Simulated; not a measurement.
Geometry relaxation of GaAs (part 1 of 2)

The run: geometry relaxation of GaAs (R3m, 2 atoms in the cell). Method and program: DFT PBE, scalar-relativistic, plane waves, PAW, no spin polarisation.

The structure derives from an entry of the Crystallography Open Database. It belongs to a series of runs on one base structure; here: film's bulk on the substrate's plane, third vector and atoms relaxed. Figures and captions count atoms from 1; the log counts them from 0 in places.

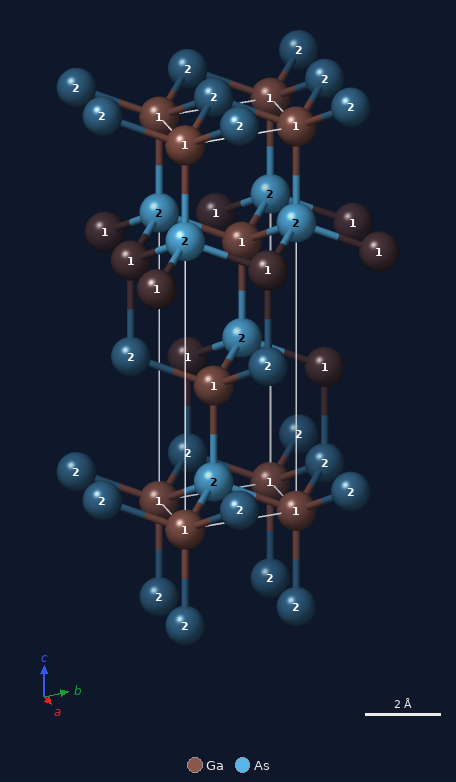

**Figure 1.** The input geometry (ball-and-stick view of the cell 3 times as large as that of the calculation, set on its symmetry axes, seen slightly off an axis; neighbours outside the cell are drawn fainter; atoms are numbered from 1 in the order of the input). An atom can appear more than once, as a periodic image. Near neighbours in the periodic cell (some may lie outside the picture): Ga has 4 As at 2.41 to 2.62 Å; As has 4 Ga at 2.41 to 2.62 Å.

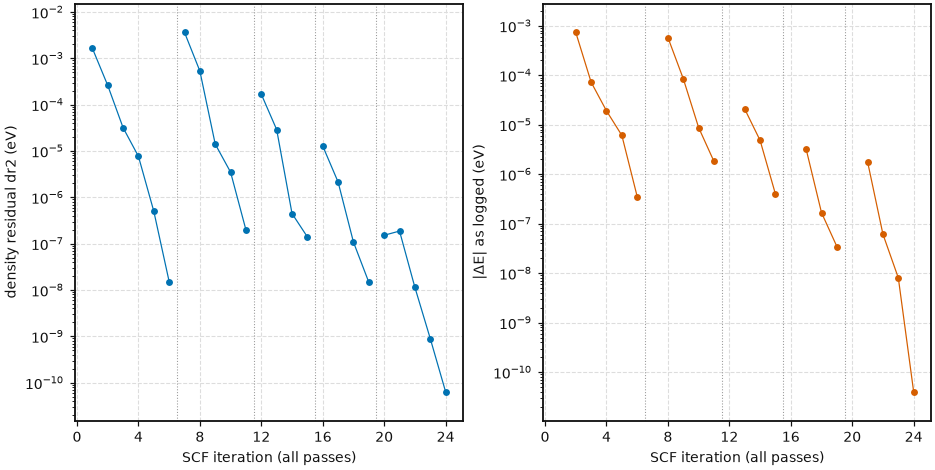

**Figure 2.** Convergence of the self-consistent field: density residual dr2 and size of the energy change against the SCF iteration. The dotted lines part the SCF passes of the relaxation: geometry steps, rejected trials and re-solves on a re-selected basis. The 5 passes take 4 to 6 iterations each, 24 in all.

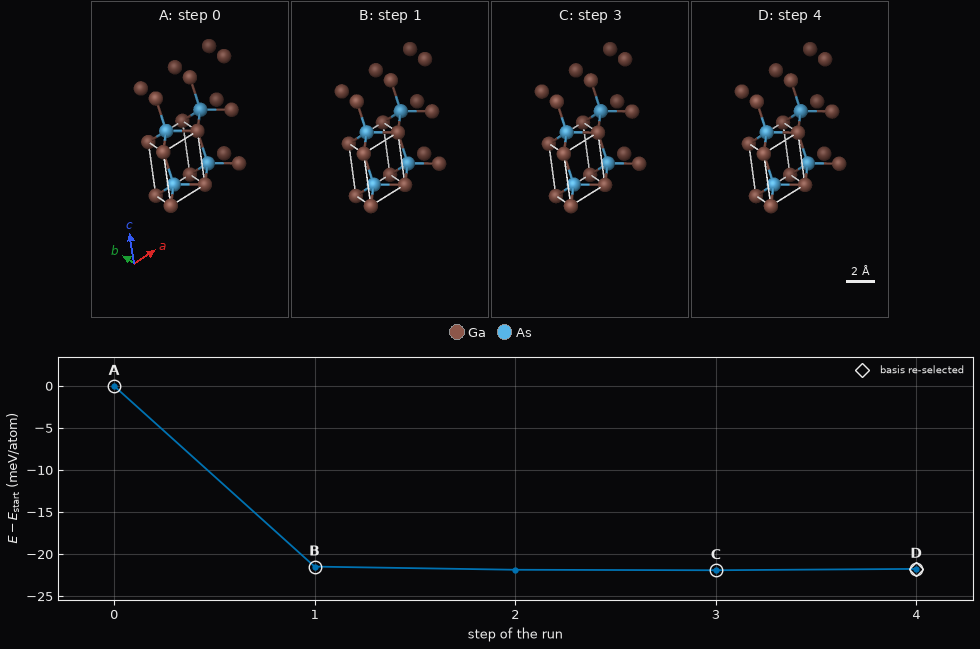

**Figure 3.** Frames of the relaxation (ball-and-stick view of the reduced cell, repeated 2 × 1 × 2, seen slightly off an axis) above the curves, on which the letters mark them (the first geometry is step 0 here and step 1 in the log).

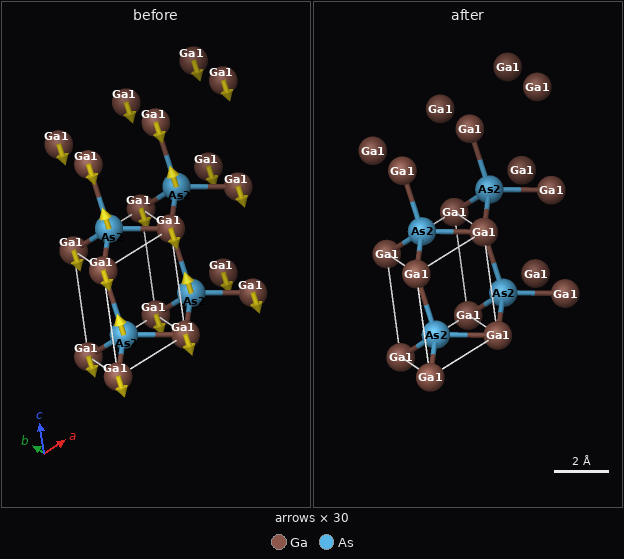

**Figure 4.** Before (left) and after (right) the relaxation, at one scale (ball-and-stick view of the reduced cell, repeated 2 × 1 × 2, seen slightly off an axis). The yellow arrows give the displacements (without the part carried along by the change of the cell), magnified 30 times. The largest moves relative to the cell, 0.029 Å, are those of Ga1 and As2. By element the largest moves are Ga 0.029 Å, As 0.029 Å. Cell: a = b stay at 3.893 Å, c 4.152 → 4.058 Å (−2.3 %), α 62.0° → 61.3°, β 62.0° → 61.3°. Volume −3.2 %. Among the contacts that change: Ga1–As2 2.619 → 2.477 Å. The space group stays R3m (No. 160). After 3 geometry steps the energy has fallen by 21.9 meV per atom. Largest force component: 0.53 eV/Å at the start, 0.0012 eV/Å at the end. The pressure goes from 3.24 to 4.81 GPa. A last SCF at the same geometry on a re-selected plane-wave basis shifts the energy by +0.2 meV per atom. (Atoms are counted from 1 in the order of the input.)

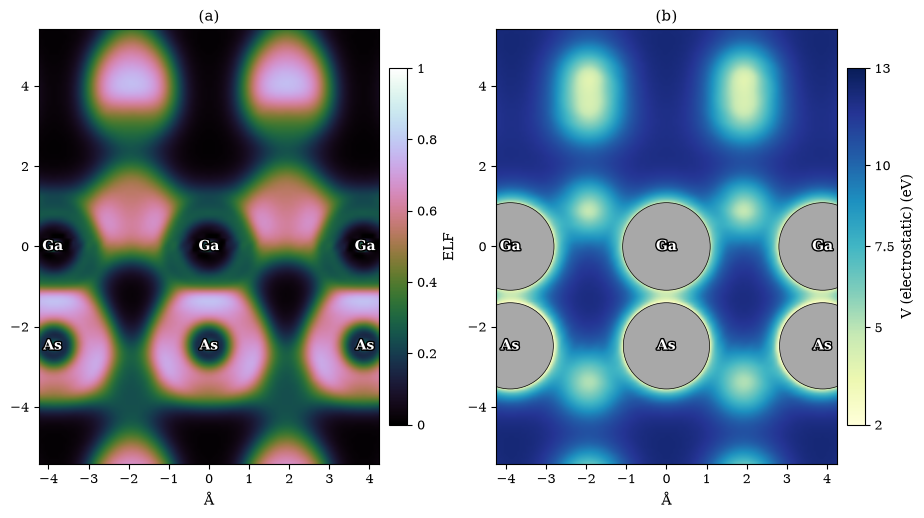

**Figure 5.** (a) ELF; (b) electrostatic potential energy of an electron on the (100) plane of the conventional cell. Grey discs, where drawn, cover atomic cores. Atoms in the plane: Ga and As. Ga–As (2.48 Å): the ELF peaks at about 0.80 between the atoms (localised, shared-pair bonding). The strong features right at Ga lie inside the PAW spheres (semicore, d or f shells) and say nothing about bonding. Outside the cores the potential energy rises away from the atoms and is highest about 2.4 Å from the nearest atoms; outside the discs it spans about 10 eV, and its zero is arbitrary. The fields are those of the smooth PAW valence density.

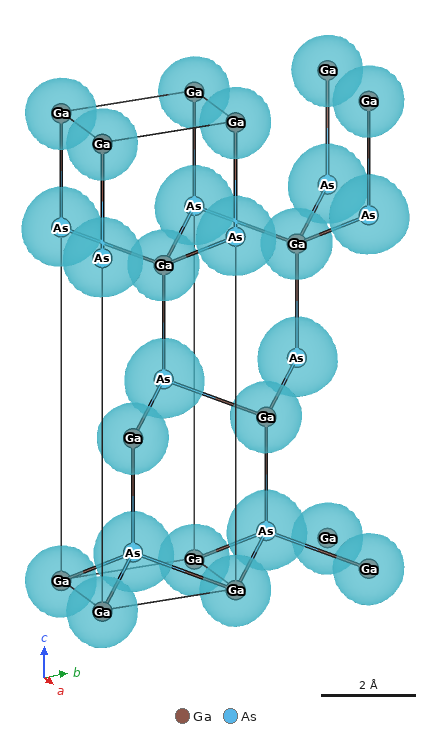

**Figure 6.** Isosurface of the valence pseudo-density at 0.8 e/Å³ (cyan), seen slightly off an axis. Sticks mark near contacts. The outline is the cell set on symmetry axes. At this value the density breaks into separate islands; it holds about 75 % of the electrons treated as valence (semicore included). It is pinched off along the Ga–As (2.42 Å) and Ga–As (2.48 Å) contacts. On the grid the lowest density along these lines, outside the cores, is 0.5 e/Å³ (Ga–As, 2.42 Å) and 0.45 e/Å³ (Ga–As, 2.48 Å).

The input that produced these results follows, with the program's output.

Input file
```yaml
crystal:
  lattice:
    - [3.892674889, 0.0, 0.0]
    - [-1.9463374445, 3.3711553426, 0.0]
    - [1.9463374445, -1.1237184475, 3.491609267]
  atoms:
    - { symbol: Ga, position: [0.0, 0.0, 0.0] }
    - { symbol: As, position: [0.75, 0.25, 0.75] }
basis:
  ecutwfc: 420
kpoints:
  mp_grid: { grid: [9, 9, 10] }
hamiltonian:
  xc: pbe
scf:
  occupations: { method: gaussian, width: 0.02 }
output:
  forces: true
  stress: true
  eigenvalues: true
  write_density: true
  write_potential: true
  elf: true
  volumetric_format: npy
relax:
  adjacent_minimum: "off"
  f_tol: 0.01
  max_steps: 50
  cell: { fix: [a, b, gamma], stress_tol: 0.1 }
```

Launched with:
```bash
dft run input.yaml --threads 1 --pin off --max-ram 2560MiB --backend cpu --events-out ev --progress --plain --runs-dir out
```

Output
```
Warning: crystal.symmetry: narrowed to the stabiliser of the k-point mesh — unitary ops 6 → 2; excluded 4 operations that carry a point of the 9×9×10 mesh (shift [0, 0, 0]) off the mesh (the run samples exactly the mesh kpoints.mp_grid names, as under crystal.symmetry.detect: false, and its converged state has the mesh's symmetry, not the crystal's; ε∞, the Born charges and the force constants of a linear response (`dielectric:` by the response, `phonons.method: dfpt`) are averaged over those of the crystal's operations that the state keeps within a tolerance, where `mesh_tensors`, `unaveraged_element` or `gamma_mean_max_change_ev_ang2` stands beside them; a row that `dielectric.field_direction` solves alone is averaged likewise, with nothing beside; a Γ-centred mesh of equal divisions is mapped onto itself by every operation and keeps the whole group, as does a half-shifted one under kpoints.further_shifts: images)
Engine: dft, x86_64-unknown-linux-gnu
Pseudopotentials: kind: paw
Pseudopotential: Ga, paw, valence charge 13, recommended cutoff 420 eV (normal), Ga.paw
Pseudopotential: As, paw, valence charge 15, recommended cutoff 420 eV (normal), As.paw
Functional definition: PBE
  parameter kappa = 0.804
  parameter beta = 0.06672455060314922
  exchange = pbe_x(kappa = kappa, mu = beta*pi^2/3)
  correlation = pbe_c(beta = beta)
Crystal: 2 atoms, lattice volume = 45.820 Å³
Basis set: ecut = 420 eV, 917 PW (Γ), exchange–correlation on 54×54×60 points (8 copies of the dense FFT grid, shifted against one another)
Bands: 18, of which v1, the nominal top of the filled ones, is band 14 counted from 1 (13 counted from 0)
Symmetry: 2 space group operations
k-points: 230 of 810 (time reversal used)
Non-local potential: Ga, projectors of the file, l = 0: 2, l = 1: 2, l = 2: 3, l = 3: 1
Non-local potential: As, projectors of the file, l = 0: 2, l = 1: 2, l = 2: 3, l = 3: 1
PAW form: soft (Blöchl's): semilocal exchange-correlation on the pseudo side does not see the compensation charge
PAW one-centre angular grid: Ga, 590 points (default); XC on 64 Gauss nodes
PAW one-centre angular grid: As, 590 points (default); XC on 64 Gauss nodes
Initial density: superposition of atomic densities (neutral atoms: chi_scale 0, normalization atom), corrected by the library's trained network
Initial wavefunctions: pseudopotential atomic-orbital guess
Functional: x = pbe(κ = 0.804, μ = 0.2195149727645171), c = pbe(β = 0.06672455060314922)
SCF iter   1: F=—  HF=-8639.733218 eV  |F-HF|=—  |Δ(HF+E_count)|=         —  Δρ=1.54e-3  dr2=1.65e-3  ethr=1.77e-3  ⟨swp⟩=6.0  Hψ=19716  notcnv=0
preconditioner: auto → none  [insulator: Δε(μ)=0.182 eV  Ē_g=15.421 eV  σ=0.020 eV  W_gap=1.00  n_scr=14 (ndim 8)  ℏωp=23.3 eV  f_vac=0.088  D(μ)=0.00/eV (n_scr^D=0)  ε∞_Penn≈3.3]
SCF iter   2: F=—  HF=-8639.732482 eV  |F-HF|=—  |Δ(HF+E_count)|=   7.36e-4  Δρ=8.13e-4  dr2=2.61e-4  ethr=5.88e-6  ⟨swp⟩=2.0  Hψ=8970  notcnv=0
SCF iter   3: F=—  HF=-8639.732410 eV  |F-HF|=—  |Δ(HF+E_count)|=   7.26e-5  Δρ=2.53e-4  dr2=3.19e-5  ethr=9.30e-7  ⟨swp⟩=2.0  Hψ=6298  notcnv=0
SCF iter   4: F=—  HF=-8639.732429 eV  |F-HF|=—  |Δ(HF+E_count)|=   1.91e-5  Δρ=1.22e-4  dr2=7.67e-6  ethr=1.14e-7  ⟨swp⟩=2.4  Hψ=5589  notcnv=0
SCF iter   5: F=—  HF=-8639.732435 eV  |F-HF|=—  |Δ(HF+E_count)|=   6.10e-6  Δρ=3.23e-5  dr2=5.01e-7  ethr=2.74e-8  ⟨swp⟩=2.0  Hψ=5060  notcnv=0
SCF iter   6: F=-8639.732435 eV  HF=-8639.732435 eV  |F-HF|=7.73e-9  |Δ(HF+E_count)|=   3.53e-7  Δρ=6.27e-6  dr2=1.52e-8  ethr=3.57e-10  ⟨swp⟩=9.0  Hψ=29732  notcnv=0
SCF 1 converged in 6 iterations: F = -8639.732435 eV  dr2 = 1.52e-8
  Residual-converged pass: ⟨swp⟩=1.0  Hψ=5060  notcnv=0  max |occ|·‖R‖ = 7.0e-9 eV (tolerance 1.0e-8 eV)  dr2=1.52e-8  dr2_onsite=2.50e-9  max |Δocc| = 5.1e-19
  greatest PAW one-centre occupation: 0.999 electrons in one spin orbital (limit 2), on the As atom at site 1 (counted from 0), in its partial waves of l = 2
relax step   1: F+E_penalty+E_count = -8639.73243537 eV  Δ(F+E_penalty+E_count) = +0.000e0 eV  max|allowed force component| = 5.335e-1 eV/Å  Δτ_max = 0.0000 Å  P = +3.243 GPa  Ω = 45.820 Å³  fix = [a, b, gamma]  reactions: a +7.368, b +7.368 GPa; gamma -4.254 GPa/rad  (6 SCF iters, dr2 threshold 1.00e-7 eV, accepted)
Crystal: 2 atoms, lattice volume = 44.380 Å³
Basis set: ecut = 420 eV, 887 PW (Γ), exchange–correlation on 54×54×60 points (8 copies of the dense FFT grid, shifted against one another)
Initial density: handed on by an earlier stage of this run
Initial wavefunctions: those handed on with the density
iter 1 solved again at ethr=1.24e-5 eV; its pass at ethr=3.10e-3 eV (dr2=3.47e-3 eV) is discarded
```

The PBE cell relaxation behind this (2 atoms in its input) took 3.5 min (wall time) on one thread of Intel Xeon at 2.5 GHz (Skylake/Cascade Lake), with a peak memory of 0.54 GiB. The host was shared, so the time is rough. The program was a development build.
